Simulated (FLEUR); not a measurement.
# Energy of NiSi2 along an even scaling of the cell

System: NiSi2 (Fm-3m, 3 atoms in the cell).
Method: Kohn-Sham DFT of a periodic cell, PBE, all-electron, spin-polarised (FLEUR MaX-R8.1 (later development tree)).

The 7 runs differ only in the geometry, by an even scaling of the cell at fixed fractional positions. The structure derives from an entry of the Crystallography Open Database.

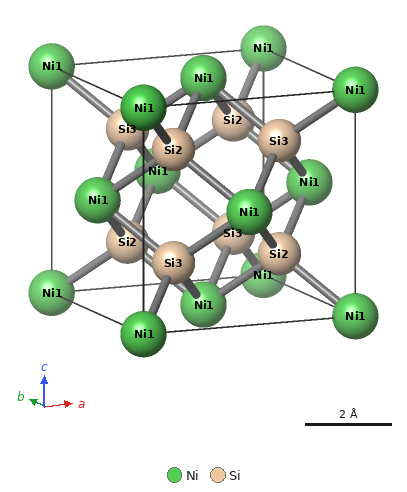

Figure 1. The structure of run 4 (ball-and-stick view of the cell 4 times as large as that of the calculation, set on its symmetry axes, seen slightly off an axis; atoms are numbered from 1 in the order of the input).

### Input of run 4
```
<?xml version="1.0" encoding="UTF-8" standalone="no"?>
<fleurInput fleurInputVersion="0.39">
   <comment>
      Si2Ni                                                                                               
   </comment>
   <calculationSetup>
      <cutoffs Kmax="5.27" Gmax="16.3" GmaxXC="16.3" numbands="0"/>
      <scfLoop itmax="60" minDistance="0.00001" maxIterBroyd="15" imix="Anderson" alpha="0.05" precondParam="0.0" spinf="2.0" sdNocoIR="T"/>
      <coreElectrons ctail="T" frcor="F" kcrel="0" coretail_lmax="0"/>
      <xcFunctional name="pbe" relativisticCorrections="F"/>
      <magnetism jspins="2"/>
      <soc l_soc="F" theta="0.0" phi="0.0" spav="F"/>
      <expertModes spex="0" secvar="F"/>
      <geometryOptimization l_f="T" forcealpha="1.0" forcemix="BFGS" epsdisp="0.0005" epsforce="0.0002"/>
      <ldaU l_linMix="F" mixParam="0.05" spinf="1.0"/>
   </calculationSetup>
   <cell>
      <bzIntegration valenceElectrons="42.0" mode="hist" fermiSmearingEnergy="0.00183747">
         <kPointListSelection listName="default-1"/>
         <!-- k-points included here -->
         <xi:include xmlns:xi="http://www.w3.org/2001/XInclude" href="kpts.xml"> </xi:include>
      </bzIntegration>
      <!-- symmetry operations included here -->
      <xi:include xmlns:xi="http://www.w3.org/2001/XInclude" href="sym.xml"> </xi:include>
      <bulkLattice scale="1.0">
         <bravaisMatrix>
            <row-1>    0.0000000000000000     5.1079297147937996     5.1079297147937996</row-1>
            <row-2>    5.1079297147937996     0.0000000000000000     5.1079297147937996</row-2>
            <row-3>    5.1079297147937996     5.1079297147937996     0.0000000000000000</row-3>
         </bravaisMatrix>
      </bulkLattice>
   </cell>
   <atomSpecies>
      <species name="Nickel (Ni1.000" element="Ni" atomicNumber="28">
         <mtSphere radius="2.11" gridPoints="721" logIncrement="0.017"/>
         <atomicCutoffs lmax="9" lnonsphr="7"/>
         <electronConfig flipSpins="F">
            <coreConfig>(1s1/2) (2s1/2) (2p1/2) (2p3/2)</coreConfig>
            <valenceConfig>(3s1/2) (3p1/2) (3p3/2) (4s1/2) (3d3/2) (3d5/2)</valenceConfig>
            <stateOccupation state="(3d3/2)" spinUp="1.6" spinDown="1.6"/>
            <stateOccupation state="(3d5/2)" spinUp="2.9" spinDown="1.9"/>
         </electronConfig>
         <energyParameters s="4" p="4" d="3" f="4"/>
         <lo type="SCLO" l="0" n="3" eDeriv="0"/>
         <lo type="SCLO" l="1" n="3" eDeriv="0"/>
         <lo type="SCLO" l="1" n="3" eDeriv="1"/>
         <lo type="SCLO" l="2" n="3" eDeriv="2"/>
         <lo type="SCLO" l="3" n="4" eDeriv="2"/>
      </species>
      <species name="Silicon (Si)" element="Si" atomicNumber="14">
         <mtSphere radius="1.86" gridPoints="635" logIncrement="0.018"/>
         <atomicCutoffs lmax="8" lnonsphr="6"/>
         <electronConfig flipSpins="F">
            <coreConfig>(1s1/2)</coreConfig>
            <valenceConfig>(2s1/2) (2p1/2) (2p3/2) (3s1/2) (3p1/2) (3p3/2)</valenceConfig>
            <stateOccupation state="(3p1/2)" spinUp="0.333333" spinDown="0.333333"/>
            <stateOccupation state="(3p3/2)" spinUp="0.666667" spinDown="0.666667"/>
         </electronConfig>
         <energyParameters s="3" p="3" d="3" f="4"/>
         <lo type="SCLO" l="0" n="2" eDeriv="0"/>
         <lo type="SCLO" l="1" n="2" eDeriv="0"/>
         <lo type="SCLO" l="2" n="3" eDeriv="2"/>
         <lo type="SCLO" l="3" n="4" eDeriv="2"/>
      </species>
   </atomSpecies>
   <atomGroups>
      <atomGroup species="Nickel (Ni1.000">
         <relPos label="                   1">.0000000000 .0000000000 .0000000000</relPos>
         <force calculate="T" relaxXYZ="TTT"/>
      </atomGroup>
      <atomGroup species="Silicon (Si)">
         <relPos label="                   2">-1.000/4.000 -1.000/4.000 -1.000/4.000</relPos>
         <relPos label="                   3">1.000/4.000 1.000/4.000 1.000/4.000</relPos>
         <force calculate="T" relaxXYZ="TTT"/>
      </atomGroup>
   </atomGroups>
   <output dos="F" band="F" slice="F">
      <checks vchk="F" cdinf="F"/>
      <bandDOS minEnergy="-.5*Htr" maxEnergy="0.5*Htr" sigma="0.015" storeEVData="T"/>
      <vacuumDOS vacdos="F" integ="F" star="F" nstars="0" locx1="0.0" locy1="0.0" locx2="0.0" locy2="0.0" nstm="0" tworkf="0.0"/>
      <unfoldingBand unfoldBand="F" supercellX="1" supercellY="1" supercellZ="1"/>
      <plotting iplot="0" polar="F">
         <plot TwoD="T" vec1="  1.0  0.0  0.0" vec2="  0.0  1.0  0.0" vec3="  0.0  0.0  1.0" zero="  0.0  0.0  0.0" file="plot"/>
      </plotting>
      <chargeDensitySlicing numkpt="0" minEigenval="0.0" maxEigenval="0.0" nnne="0" pallst="F"/>
      <specialOutput eonly="F"/>
      <moessbauerParams electricFieldGradient="T" isomerShift="T" coreHyperfine="T" valenceHyperfine="T"/>
      <magneticCircularDichroism mcd="F" energyLo="-10.0" energyUp="0.0"/>
   </output>
  <!-- We include the file relax.xml here to enable relaxations (see documentation) -->
  <xi:include xmlns:xi="http://www.w3.org/2001/XInclude" href="relax.xml"> <xi:fallback/> </xi:include>
</fleurInput>
```

Command:
```bash
inpgen -f crystal.txt -profile fastHighL; fleur_MPI
```

Lattice vectors (Å) and fractional positions of run 4:
```
   0.000000    2.703000    2.703000
   2.703000    0.000000    2.703000
   2.703000    2.703000    0.000000
Ni  0.000000  0.000000  0.000000
Si  0.750000  0.750000  0.750000
Si  0.250000  0.250000  0.250000
```

Run 6 has the same physical settings and fractional positions; its lattice vectors (Å) are:
```
   0.000000    2.738570    2.738570
   2.738570    0.000000    2.738570
   2.738570    2.738570    0.000000
```

### Results, with one run withheld

| run | volume per atom (Å³) | free energy per atom, from the lowest run given (meV) |
| --- | --- | --- |
| 1 | 12.376 | 48.46 |
| 2 | 12.639 | 27.45 |
| 3 | 12.902 | 12.73 |
| 4 | 13.166 | 3.76 |
| 5 | 13.429 | 0.00 |
| 6 | 13.692 | ? |
| 7 | 13.956 | 6.30 |

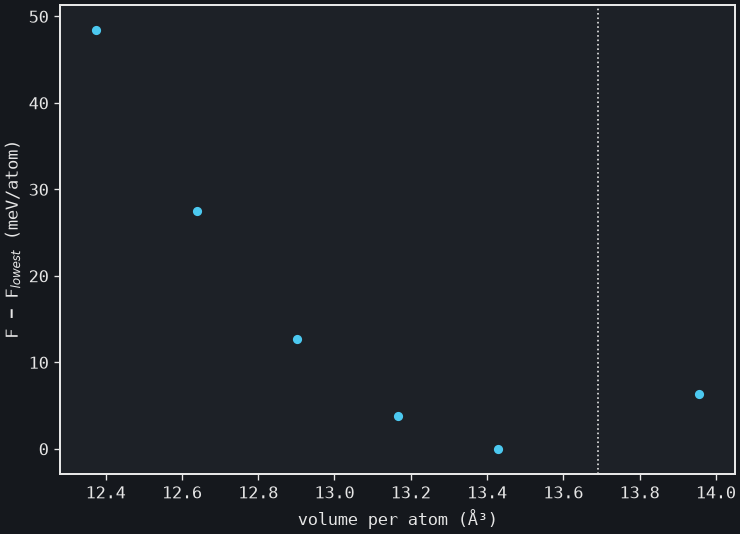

Figure 2. Free energy per atom of the runs given; the dotted line marks run 6.

What should run 6 give?

A cubic polynomial in V^(−2/3) (the Birch–Murnaghan form), fitted to the 6 runs given, misses them by at most 0.01 meV per atom. With x = V^(−2/3) − 0.18031 Å⁻², it reads F = 6.6751 + 3463.4 x + 4.3712e+05 x² − 1.2782e+05 x³ (meV per atom). At run 6 it gives 0.99 meV per atom, and the run itself gives 0.99. The fit has its minimum at 13.503 Å³ per atom, where V d²F/dV² gives 144 GPa: the bulk modulus at this level, since symmetry fixes the shape and the positions.

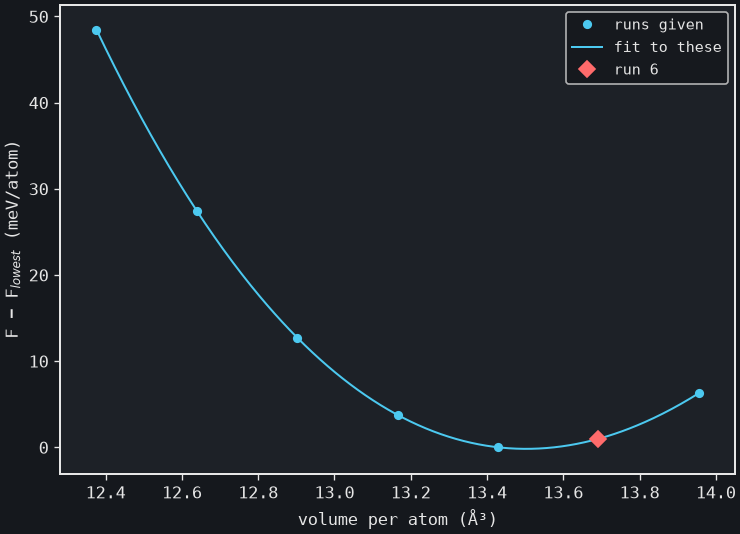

Figure 3. The fit and the withheld run.

### Output (run 6)
```
Welcome to FLEUR        (www.flapw.de)
      MaX-Release 8.1          (www.max-centre.eu)

 ========== k-point set info ==========
 Selected k-point list: default-1
 k-point list type: mesh
 9 x 9 x 9
 Number of k points: 35

 ------------Calculation Setup---------------------------
 Number of MPI-tasks      :            1
 Number of PE/node        :            1
 Number of OMP-threads    :            1
 Most efficient MPI parallelization for:
           1           5           7          35
 Additional eigenvalue parallelization possible
 Number of basis functions:          806
 Approximate size of matrices (H+S) per k-point:         0.010 GB
 --------------------------------------------------------

 Iteration:     1   Distance:      17.17288565 me/bohr^3

 Iteration:     2   Distance:      15.87748210 me/bohr^3

 Iteration:     3   Distance:      13.06542630 me/bohr^3

 Iteration:     4   Distance:      19.59878689 me/bohr^3

 Iteration:     5   Distance:      14.83875725 me/bohr^3

 Iteration:     6   Distance:      20.13298401 me/bohr^3

 Iteration:     7   Distance:       2.84748577 me/bohr^3

 Iteration:     8   Distance:       2.78467773 me/bohr^3

 Iteration:     9   Distance:       0.91207090 me/bohr^3

 Iteration:    10   Distance:       1.06823880 me/bohr^3

 Iteration:    11   Distance:       0.34472437 me/bohr^3

 Iteration:    12   Distance:       0.10256499 me/bohr^3

 Iteration:    13   Distance:       0.02234188 me/bohr^3

 Iteration:    14   Distance:       0.03202623 me/bohr^3

 Iteration:    15   Distance:       0.00843041 me/bohr^3

 Iteration:    16   Distance:       0.00459218 me/bohr^3

 Iteration:    17   Distance:       0.00181764 me/bohr^3

 Iteration:    18   Distance:       0.00054536 me/bohr^3

 Iteration:    19   Distance:       0.00014890 me/bohr^3

 Iteration:    20   Distance:       0.00073703 me/bohr^3

 Iteration:    21   Distance:       0.00013156 me/bohr^3

 Iteration:    22   Distance:       0.00000595 me/bohr^3

 ********************************************************************
 Run finished successfully
 Stop message:
   all done
 ********************************************************************
```

Wall time of the runs with 3 atoms in the input: PBE equation of state (6 runs), 3.5 to 4.5 min each; PBE single point, 5.7 min. They ran on one thread of Arm Neoverse V2. The times give a sense of scale, and aren't a controlled comparison. The hosts were shared with other jobs, which can slow a run.
